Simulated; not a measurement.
# SiPH (singlet): correlated methods under varied settings at distance Si1–P2 = 2.713 Å

Aim: run SiPH (singlet) at one geometry under a spread of methods and options, and see what each costs and gives.

Computed with an electronic-structure code, Gaussian basis. Level: the settings change from run to run.

19 further runs of the same task are left out: 1 for a known fault of the program, 15 that didn't finish, 3 set aside as unsound or not needed.

## (1) What is computed

The geometry derives from a PBE0/def2-TZVP stationary point (not a proven minimum). One bond is set to the value named and the two fragments are kept rigid.

3 atoms, charge 0, spin multiplicity 1.

Atoms are counted from 1 here; the program's logs count them from 0.

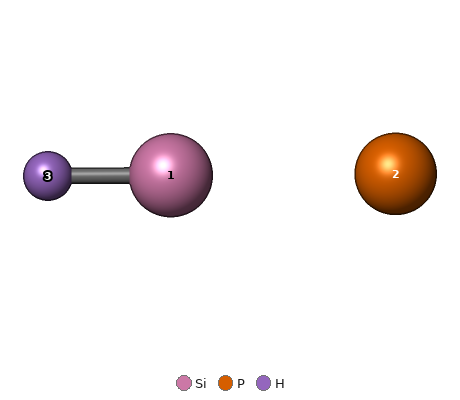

The geometry (silicon pink, phosphorus orange, hydrogen purple); atoms are numbered from 1 in the order of the file.

## (2) MRCISD+Q(relaxed)(6,3)/6-31G

File in.yaml:

```yaml
crystal:
  periodic: [false, false, false]
  atoms:
    - {symbol: Si, position_ang: [0.000000, 0.000000, 0.410000]}
    - {symbol: P, position_ang: [0.000000, 0.000000, -2.303000]}
    - {symbol: H, position_ang: [0.000000, 0.000000, 1.893000]}
basis:
  gaussian: {orbitals: 6-31G, point_charges: [{charge: 0.50, position_ang: [4.229, -0.545, -0.617]}]}
correlation: {method: fic_mrcisd_q_relaxed, electrons: all, active_space: {window: {electrons: 6, orbitals: 3}}}
accuracy: high
```

Launch:

```
dft run in.yaml --threads 1 --pin off --events-out ev --progress --plain --max-ram 2393MiB
```

Output, shortened:

```text
Functional definition: HF
  name "HF"
  cite "Fock, Z. Phys. 61, 126 (1930) doi:10.1007/BF01340294"
  parent pbe
[...]
555 factors; integrals over basis functions are off by at most 3.4e-9 eV
[...]
mean field -17142.48599523 eV, -629.9747407305 hartree, gradient 2.1e-8 eV, S^2 0.000000; 12 other end points of the search recorded, 0 dependent functions left out; unrestricted orbitals would lower it
reference -17142.48599523 eV, -629.9747407305 hartree; 15, 15 occupied and 13, 13 virtual orbitals, 555 factors
state -17142.48599523 eV, -629.9747407305 hartree
contracted CI cycle   1: correlation 0.00000000 eV, 0.0000000000 hartree, residual 1.30e1 eV
contracted CI cycle   2: correlation -3.51762368 eV, -0.1292702859 hartree, residual 3.16e0 eV
contracted CI cycle   3: correlation -3.93990781 eV, -0.1447889413 hartree, residual 1.70e0 eV
contracted CI cycle   4: correlation -4.07179017 eV, -0.1496355289 hartree, residual 1.11e0 eV
contracted CI cycle   5: correlation -4.11245081 eV, -0.1511297796 hartree, residual 5.22e-1 eV
contracted CI cycle   6: correlation -4.12313611 eV, -0.1515224573 hartree, residual 2.55e-1 eV
contracted CI cycle   7: correlation -4.12528227 eV, -0.1516013270 hartree, residual 1.41e-1 eV
contracted CI cycle   8: correlation -4.12575467 eV, -0.1516186877 hartree, residual 6.22e-2 eV
contracted CI cycle   9: correlation -4.12587859 eV, -0.1516232414 hartree, residual 3.08e-2 eV
contracted CI cycle  10: correlation -4.12591089 eV, -0.1516244287 hartree, residual 1.73e-2 eV
contracted CI cycle  11: correlation -4.12591923 eV, -0.1516247352 hartree, residual 8.59e-3 eV
contracted CI cycle  12: correlation -4.12592103 eV, -0.1516248011 hartree, residual 3.59e-3 eV
contracted CI cycle  13: correlation -4.12592136 eV, -0.1516248133 hartree, residual 1.59e-3 eV
contracted CI cycle  14: correlation -4.12592142 eV, -0.1516248154 hartree, residual 6.39e-4 eV
contracted CI cycle  15: correlation -4.12592143 eV, -0.1516248158 hartree, residual 2.71e-4 eV
contracted CI cycle  16: correlation -4.12592143 eV, -0.1516248159 hartree, residual 1.42e-4 eV
contracted CI cycle  17: correlation -4.12592143 eV, -0.1516248159 hartree, residual 6.63e-5 eV
contracted CI cycle  18: correlation -4.12592143 eV, -0.1516248159 hartree, residual 3.16e-5 eV
contracted CI cycle  19: correlation -4.12592143 eV, -0.1516248159 hartree, residual 1.66e-5 eV
contracted CI cycle  20: correlation -4.12592143 eV, -0.1516248159 hartree, residual 7.23e-6 eV
contracted CI cycle  21: correlation -4.12592143 eV, -0.1516248159 hartree, residual 3.24e-6 eV
contracted CI cycle  22: correlation -4.12592143 eV, -0.1516248159 hartree, residual 1.27e-6 eV
contracted CI cycle  23: correlation -4.12592143 eV, -0.1516248159 hartree, residual 6.03e-7 eV
state -17142.48599523 eV, -629.9747407305 hartree; corrected -17147.86344859 eV, -630.1723584963 hartree
WARN: 3 active orbitals are nearly empty or full. The corrections depend on them more than the energy does, and are more stable in an active space without them
Total energy: -17147.86344859 eV, -630.1723584963 hartree
```

It took 2 s on 1 thread of Arm Neoverse V2, shared host.

From the report: 1 determinant; active occupations 2.00, 2.00, 2.00. The report marks this result as in doubt.

## (3) MRCISD+Q(6,4)/STO-3G

File in.yaml:

```yaml
crystal:
  periodic: [false, false, false]
  atoms:
    - {symbol: Si, position_ang: [0.000000, 0.000000, 0.410000]}
    - {symbol: P, position_ang: [0.000000, 0.000000, -2.303000]}
    - {symbol: H, position_ang: [0.000000, 0.000000, 1.893000]}
basis:
  gaussian: {orbitals: STO-3G}
correlation: {method: fic_mrcisd_q, electrons: outside_noble_gas, active_space: {window: {electrons: 6, orbitals: 4}}}
```

Same command.

Output, shortened:

```text
Functional definition: HF
  name "HF"
  cite "Fock, Z. Phys. 61, 126 (1930) doi:10.1007/BF01340294"
  parent pbe
[...]
197 factors; integrals over basis functions are off by at most 2.5e-5 eV
[...]
mean field -16945.33427343 eV, -622.7295485884 hartree, gradient 1.1e-6 eV, S^2 0.000000; 10 other end points of the search recorded, 0 dependent functions left out; unrestricted orbitals would lower it
reference -16945.33427343 eV, -622.7295485884 hartree; 15, 15 occupied and 4, 4 virtual orbitals, 197 factors
state -16948.35277492 eV, -622.8404764721 hartree
contracted CI cycle   1: correlation 0.00000000 eV, 0.0000000000 hartree, residual 6.28e0 eV
contracted CI cycle   2: correlation -1.41202538 eV, -0.0518909754 hartree, residual 1.77e0 eV
contracted CI cycle   3: correlation -1.61948877 eV, -0.0595151147 hartree, residual 1.54e0 eV
[...]
contracted CI cycle  12: correlation -1.99899361 eV, -0.0734616602 hartree, residual 2.22e-2 eV
contracted CI cycle  13: correlation -1.99901679 eV, -0.0734625122 hartree, residual 9.49e-3 eV
contracted CI cycle  14: correlation -1.99901984 eV, -0.0734626240 hartree, residual 3.06e-3 eV
contracted CI cycle  15: correlation -1.99902023 eV, -0.0734626383 hartree, residual 1.53e-3 eV
contracted CI cycle  16: correlation -1.99902034 eV, -0.0734626424 hartree, residual 6.55e-4 eV
contracted CI cycle  17: correlation -1.99902035 eV, -0.0734626430 hartree, residual 2.69e-4 eV
contracted CI cycle  18: correlation -1.99902036 eV, -0.0734626431 hartree, residual 1.26e-4 eV
contracted CI cycle  19: correlation -1.99902036 eV, -0.0734626431 hartree, residual 5.97e-5 eV
contracted CI cycle  20: correlation -1.99902036 eV, -0.0734626431 hartree, residual 3.42e-5 eV
state -16948.35277492 eV, -622.8404764721 hartree; corrected -16951.40528867 eV, -622.9526542835 hartree
Total energy: -16951.40528867 eV, -622.9526542835 hartree
```

Wall time 0.66 s (1 thread of Arm Neoverse V2, shared host).

From the report: 6 determinants; active occupations 2.00, 2.00, 1.34, 0.66.

## (4) CISD/6-31G*

File in.yaml:

```yaml
crystal:
  periodic: [false, false, false]
  atoms:
    - {symbol: Si, position_ang: [0.000000, 0.000000, 0.410000]}
    - {symbol: P, position_ang: [0.000000, 0.000000, -2.303000]}
    - {symbol: H, position_ang: [0.000000, 0.000000, 1.893000]}
basis:
  gaussian: {orbitals: "6-31G*"}
correlation: {active_space: {ras: {orbitals: [5, 0, 25], electrons: 10, max_holes: 2, max_particles: 2}, fixed_orbitals: true}}
output: {forces: true}
```

The command is unchanged.

Output, shortened:

```text
Functional definition: HF
  name "HF"
  cite "Fock, Z. Phys. 61, 126 (1930) doi:10.1007/BF01340294"
  parent pbe
[...]
362 factors; integrals over basis functions are off by at most 8.6e-4 eV
[...]
mean field -17142.93637819 eV, -629.9912919987 hartree, gradient 9.3e-7 eV, S^2 0.000000; 14 other end points of the search recorded, 0 dependent functions left out
reference -17142.93637819 eV, -629.9912919987 hartree; 15, 15 occupied and 25, 25 virtual orbitals, 362 factors
state -17148.61746306 eV, -630.2000680172 hartree
[...]
Total energy: -17148.61746306 eV, -630.2000680172 hartree
Atom 0 at     0.000000     0.000000     0.410000 Å, force    -0.000000    -0.000000    -5.312815 eV/Å
Atom 1 at     0.000000     0.000000    -2.303000 Å, force     0.000000     0.000000     4.926099 eV/Å
Atom 2 at     0.000000     0.000000     1.893000 Å, force     0.000000     0.000000     0.386717 eV/Å
Dipole moment:     0.000000     0.000000     0.622065 e Å
```

Wall time 1.5 s (1 thread of Arm Neoverse V2, shared host).

From the report: 6,152 determinants.

## (5) CCSDT on UHF/STO-3G

File in.yaml:

```yaml
crystal:
  periodic: [false, false, false]
  atoms:
    - {symbol: Si, position_ang: [0.000000, 0.000000, 0.410000]}
    - {symbol: P, position_ang: [0.000000, 0.000000, -2.303000]}
    - {symbol: H, position_ang: [0.000000, 0.000000, 1.893000]}
basis:
  gaussian: {orbitals: STO-3G}
magnetization: {spin_polarized: true, initial_magnetization: 0}
correlation: {method: ccsdt, electrons: outside_noble_gas}
```

Launched as before.

Output, shortened:

```text
Functional definition: HF
  name "HF"
  cite "Fock, Z. Phys. 61, 126 (1930) doi:10.1007/BF01340294"
  parent pbe
[...]
297 factors; integrals over basis functions are off by at most 2.3e-8 eV
[...]
mean field -16950.08533686 eV, -622.9041469490 hartree, gradient 2.8e-6 eV, S^2 2.570271; 14 other end points of the search recorded, 0 dependent functions left out
determinant -16950.08533686 eV, -622.9041469490 hartree, with singles and doubles -16951.19414453 eV, -622.9448948795 hartree
determinant -16948.90233464 eV, -622.8606724193 hartree, with singles and doubles -16950.69061290 eV, -622.9263904333 hartree
determinant -16948.69751878 eV, -622.8531455753 hartree, with singles and doubles -16950.73851182 eV, -622.9281506861 hartree
determinant -16948.57452172 eV, -622.8486255167 hartree, with singles and doubles -16951.07501477 eV, -622.9405169415 hartree
[...]
determinant -16948.90233464 eV, -622.8606724193 hartree, with no singles and doubles
determinant -16948.69751878 eV, -622.8531455753 hartree, with singles and doubles -16950.84226185 eV, -622.9319634294 hartree
determinant -16948.57452172 eV, -622.8486255167 hartree, with singles and doubles -16951.29045323 eV, -622.9484341587 hartree
10 core orbitals not correlated: weight in the atoms' cores, before any rotation towards them, 1.000 or more for the frozen orbitals, at most 0.000 for the correlated occupied ones
reference -16950.08533686 eV, -622.9041469490 hartree; 5, 5 occupied and 4, 4 virtual orbitals, 297 factors
second order -0.48446744 eV of doubles, -0.00000000 eV of singles
cycle   1  -0.68144193 eV  change   -2.0e-1 eV  update   5.6e-2
[...]
cycle  31  -1.34360366 eV  change    4.9e-8 eV  update   2.3e-7
WARN: the results are in doubt because among natural orbitals full CI differs from the method by -0.124 eV
Total energy: -16951.42894051 eV, -622.9535234726 hartree
In doubt: among natural orbitals full CI differs from the method by -0.124 eV
```

Run time: 2.2 s. Hardware: 1 thread of Arm Neoverse V2, shared host.

From the report: ⟨S²⟩ of the determinant 2.570 (pure singlet: 0.00); correlation -1.3436 eV; T1 0.086; largest double amplitude 0.27. The determinant is far from a pure spin state, so its energy mixes those of several spin states (harmless only where they are near-degenerate, as at dissociation). Mind the lines of doubt at the end of the log.

## (6) CCSDT on RHF/def2-mTZVP

Edit in.yaml of step 5 so:

```diff
@@ -7,4 +7,5 @@
 basis:
-  gaussian: {orbitals: STO-3G}
-magnetization: {spin_polarized: true, initial_magnetization: 0}
+  gaussian: {orbitals: def2-mTZVP, fitting: {mean_field: def2-universal-jkfit}}
+magnetization: {spin_polarized: false}
 correlation: {method: ccsdt, electrons: outside_noble_gas}
+scf: {omitted_lower_state_checks: [cluster_reference]}
```

Launched as before.

Output, shortened:

```text
Functional definition: HF
  name "HF"
  cite "Fock, Z. Phys. 61, 126 (1930) doi:10.1007/BF01340294"
  parent pbe
[...]
274 factors; integrals over basis functions are off by at most 6.1e-1 eV
[...]
mean field -17143.96431343 eV, -630.0290679223 hartree, gradient 9.7e-7 eV, S^2 0.000000; 11 other end points of the search recorded, 0 dependent functions left out; unrestricted orbitals would lower it
10 core orbitals not correlated: weight in the atoms' cores, before any rotation towards them, 1.000 or more for the frozen orbitals, at most 0.000 for the correlated occupied ones
reference -17143.96431343 eV, -630.0290679223 hartree; 5, 5 occupied and 32, 32 virtual orbitals, 274 factors
second order -5.66588725 eV of doubles, -0.00000000 eV of singles
cycle   1  -5.62789065 eV  change   -2.9e-1 eV  update   2.4e-1
[...]
cycle  27  -7.49201827 eV  change   -2.7e-7 eV  update   3.2e-7
WARN: these amplitudes may be one of several solutions (largest doubles amplitude 0.36, level shift 0.90 eV)
Total energy: -17151.45633170 eV, -630.3043945153 hartree
Checks for a lower state left out: cluster_reference
```

It took 3.2 s on 1 thread of Arm Neoverse V2, shared host.

From the report: correlation -7.4920 eV; T1 0.138; largest double amplitude 0.36. The report flags that the cluster equations may have other roots.

## (7) CCSD(T) on RHF/cc-pVTZ-DK

File in.yaml:

```yaml
crystal:
  periodic: [false, false, false]
  atoms:
    - {symbol: Si, position_ang: [0.000000, 0.000000, 0.410000]}
    - {symbol: P, position_ang: [0.000000, 0.000000, -2.303000]}
    - {symbol: H, position_ang: [0.000000, 0.000000, 1.893000]}
basis:
  gaussian: {orbitals: cc-pVTZ-DK}
magnetization: {spin_polarized: false}
correlation: {method: ccsd_t, electrons: outside_noble_gas}
scf: {lower_state_search: full}
```

Same command.

Output, shortened:

```text
Functional definition: HF
  name "HF"
  cite "Fock, Z. Phys. 61, 126 (1930) doi:10.1007/BF01340294"
  parent pbe
[...]
479 factors; integrals over basis functions are off by at most 9.9e-4 eV
[...]
mean field -17183.13499504 eV, -631.4685639203 hartree, gradient 1.8e-6 eV, S^2 0.000000; 7 other end points of the search recorded, 0 dependent functions left out; unrestricted orbitals would lower it
determinant -17183.13499504 eV, -631.4685639203 hartree, with singles and doubles -17191.42677630 eV, -631.7732812614 hartree
determinant -17183.13092039 eV, -631.4684141799 hartree, with singles and doubles -17191.42049548 eV, -631.7730504456 hartree
determinant -17180.91125311 eV, -631.3868429120 hartree, with singles and doubles -17188.54224663 eV, -631.6672767514 hartree
determinant -17180.58460014 eV, -631.3748386365 hartree, with singles and doubles -17187.85875337 eV, -631.6421588373 hartree
determinant -17183.13499504 eV, -631.4685639203 hartree, with singles and doubles -17191.43988985 eV, -631.7737631756 hartree
determinant -17183.13092039 eV, -631.4684141799 hartree, with singles and doubles -17191.42462327 eV, -631.7732021392 hartree
[...]
unrestricted determinant -17185.72281385 eV, -631.5636645076 hartree, S^2 2.3245
10 core orbitals not correlated: weight in the atoms' cores, before any rotation towards them, 1.000 or more for the frozen orbitals, at most 0.000 for the correlated occupied ones
reference -17183.13092039 eV, -631.4684141799 hartree; 5, 5 occupied and 67, 67 virtual orbitals, 479 factors
second order -7.59941179 eV of doubles, -0.00000000 eV of singles
cycle   1  -8.29371353 eV  change   -1.1e-5 eV  update   3.5e-6
cycle   2  -8.29371177 eV  change    1.8e-6 eV  update   2.1e-6
perturbative correction -0.99991991 eV, -0.0367463787 hartree
Total energy: -17192.42455206 eV, -631.8099488444 hartree
Relativity: scalar
```

Wall time 12 s (1 thread of Arm Neoverse V2, shared host).

From the report: correlation -9.2936 eV; T1 0.095; largest double amplitude 0.19.

## (8) CCSD on RHF/cc-pVDZ

Edit in.yaml of step 7 so:

```diff
@@ -7,5 +7,4 @@
 basis:
-  gaussian: {orbitals: cc-pVTZ-DK}
+  gaussian: {orbitals: cc-pVDZ}
 magnetization: {spin_polarized: false}
-correlation: {method: ccsd_t, electrons: outside_noble_gas}
-scf: {lower_state_search: full}
+correlation: {method: ccsd, electrons: outside_noble_gas}
```

Launched as before.

Output, shortened:

```text
Functional definition: HF
  name "HF"
  cite "Fock, Z. Phys. 61, 126 (1930) doi:10.1007/BF01340294"
  parent pbe
[...]
421 factors; integrals over basis functions are off by at most 1.1e-3 eV
[...]
mean field -17143.95721218 eV, -630.0288069561 hartree, gradient 4.2e-6 eV, S^2 0.000000; 10 other end points of the search recorded, 0 dependent functions left out; unrestricted orbitals would lower it
determinant -17143.95721218 eV, -630.0288069561 hartree, with singles and doubles -17151.24296627 eV, -630.2965534805 hartree
determinant -17143.94777490 eV, -630.0284601423 hartree, with singles and doubles -17151.22893059 eV, -630.2960376786 hartree
determinant -17141.65157506 eV, -629.9440763546 hartree, with singles and doubles -17148.06478128 eV, -630.1797573361 hartree
determinant -17141.43155698 eV, -629.9359908395 hartree, with singles and doubles -17147.34564829 eV, -630.1533296865 hartree
determinant -17143.95721218 eV, -630.0288069561 hartree, with singles and doubles -17151.25983728 eV, -630.2971734784 hartree
determinant -17143.94777490 eV, -630.0284601423 hartree, with singles and doubles -17151.23205694 eV, -630.2961525699 hartree
[...]
unrestricted determinant -17146.68637501 eV, -630.1291018400 hartree, S^2 2.3268
10 core orbitals not correlated: weight in the atoms' cores, before any rotation towards them, 1.000 or more for the frozen orbitals, at most 0.000 for the correlated occupied ones
reference -17143.94777490 eV, -630.0284601423 hartree; 5, 5 occupied and 26, 26 virtual orbitals, 421 factors
second order -6.48272737 eV of doubles, -0.00000000 eV of singles
cycle   1  -7.28428272 eV  change   -6.8e-7 eV  update   1.9e-6
WARN: the results are in doubt because among natural orbitals full CI differs from the method by -0.370 eV
Total energy: -17151.23205762 eV, -630.2961525948 hartree
In doubt: among natural orbitals full CI differs from the method by -0.370 eV
```

Run time: 3 s. Hardware: 1 thread of Arm Neoverse V2, shared host.

From the report: correlation -7.2843 eV; T1 0.102; largest double amplitude 0.23. The program marks this result as in doubt; its last lines say why.

## (9) MP2 on RHF/6-31G

Edit in.yaml of step 8 so:

```diff
@@ -7,4 +7,6 @@
 basis:
-  gaussian: {orbitals: cc-pVDZ}
+  gaussian: {orbitals: 6-31G, fitting: {mean_field: def2-universal-jkfit}}
 magnetization: {spin_polarized: false}
-correlation: {method: ccsd, electrons: outside_noble_gas}
+correlation: {method: mp2, electrons: valence}
+accuracy: high
+output: {forces: true}
```

The command is unchanged.

Output, shortened:

```text
Functional definition: HF
  name "HF"
  cite "Fock, Z. Phys. 61, 126 (1930) doi:10.1007/BF01340294"
  parent pbe
[...]
274 factors; integrals over basis functions are off by at most 7.6e-2 eV
[...]
mean field -17142.39587901 eV, -629.9714290205 hartree, gradient 1.1e-8 eV, S^2 0.000000; 11 other end points of the search recorded, 0 dependent functions left out; unrestricted orbitals would lower it
[...]
unrestricted determinant -17145.14381716 eV, -630.0724138848 hartree, S^2 2.3471
10 core orbitals not correlated: weight in the atoms' cores, before any rotation towards them, 1.000 or more for the frozen orbitals, at most 0.000 for the correlated occupied ones
reference -17142.39587901 eV, -629.9714290205 hartree; 5, 5 occupied and 13, 13 virtual orbitals, 274 factors
second order -3.75734821 eV of doubles, -0.00000000 eV of singles
[...]
Total energy: -17146.15322722 eV, -630.1095090202 hartree
Atom 0 at     0.000000     0.000000     0.410000 Å, force    -0.000000    -0.000000    -7.398554 eV/Å
Atom 1 at     0.000000     0.000000    -2.303000 Å, force     0.000000    -0.000000     6.420050 eV/Å
Atom 2 at     0.000000     0.000000     1.893000 Å, force     0.000000     0.000000     0.978504 eV/Å
Dipole moment:    -0.000000     0.000000     1.076210 e Å
```

It took 0.54 s on 1 thread of Arm Neoverse V2, shared host.

## (10) HF/def2-SVPD

File in.yaml:

```yaml
crystal:
  periodic: [false, false, false]
  atoms:
    - {symbol: Si, position_ang: [0.000000, 0.000000, 0.410000]}
    - {symbol: P, position_ang: [0.000000, 0.000000, -2.303000]}
    - {symbol: H, position_ang: [0.000000, 0.000000, 1.893000]}
basis:
  gaussian: {orbitals: def2-SVPD}
magnetization: {spin_polarized: false}
hamiltonian: {xc: hf}
output: {orbitals: {seedname: orbitals}}
```

The command is unchanged.

Output, shortened:

```text
Functional definition: HF
  name "HF"
  cite "Fock, Z. Phys. 61, 126 (1930) doi:10.1007/BF01340294"
  parent pbe
[...]
524 factors; integrals over basis functions are off by at most 1.1e-3 eV
[...]
mean field -17138.43657517 eV, -629.8259272881 hartree, gradient 6.4e-6 eV, S^2 0.000000; 2 other end points of the search recorded, 0 dependent functions left out
reference -17138.43657517 eV, -629.8259272881 hartree; 15, 15 occupied and 41, 41 virtual orbitals, 524 factors
Total energy: -17138.43657517 eV, -629.8259272881 hartree
```

Run time: 0.81 s. Hardware: 1 thread of Arm Neoverse V2, shared host.

## (11) The runs in one table

Where basis and cores are those of an earlier FCI/6-31G run (-17147.7875 eV), and the state is the same kind, the miss against it is given. † marks a result that the program doubts.

```csv
level,correlated,functions,energy (eV),from FCI (meV),time
"MRCISD+Q(relaxed)(6,3)/6-31G (beside a point charge) †",all,28,-17147.8634,,2 s
"MRCISD+Q(6,4)/STO-3G",outside noble gas,19,-16951.4053,,0.66 s
CISD/6-31G*,valence,40,-17148.6175,,1.5 s
CCSDT on UHF/STO-3G †,outside noble gas,19,-16951.4289,,2.2 s
CCSDT on RHF/def2-mTZVP †,outside noble gas,47,-17151.4563,,3.2 s
CCSD(T) on RHF/cc-pVTZ-DK,outside noble gas,82,-17192.4246,,12 s
CCSD on RHF/cc-pVDZ †,outside noble gas,41,-17151.2321,,3 s
MP2 on RHF/6-31G,valence,28,-17146.1532,1634.3,0.54 s
HF/def2-SVPD,,56,-17138.4366,,0.81 s
```

## (12) Summary of results

```
quantity                            value
    runs                                9
quickest         MP2 on RHF/6-31G, 0.54 s
 slowest  CCSD(T) on RHF/cc-pVTZ-DK, 12 s
```

**Reading.** Total energies in different bases, with other cores or another treatment of relativity can't be set against each other. CCSD(T) on RHF/cc-pVTZ-DK took 22 times as long as MP2 on RHF/6-31G; the jobs differ in more than the method.
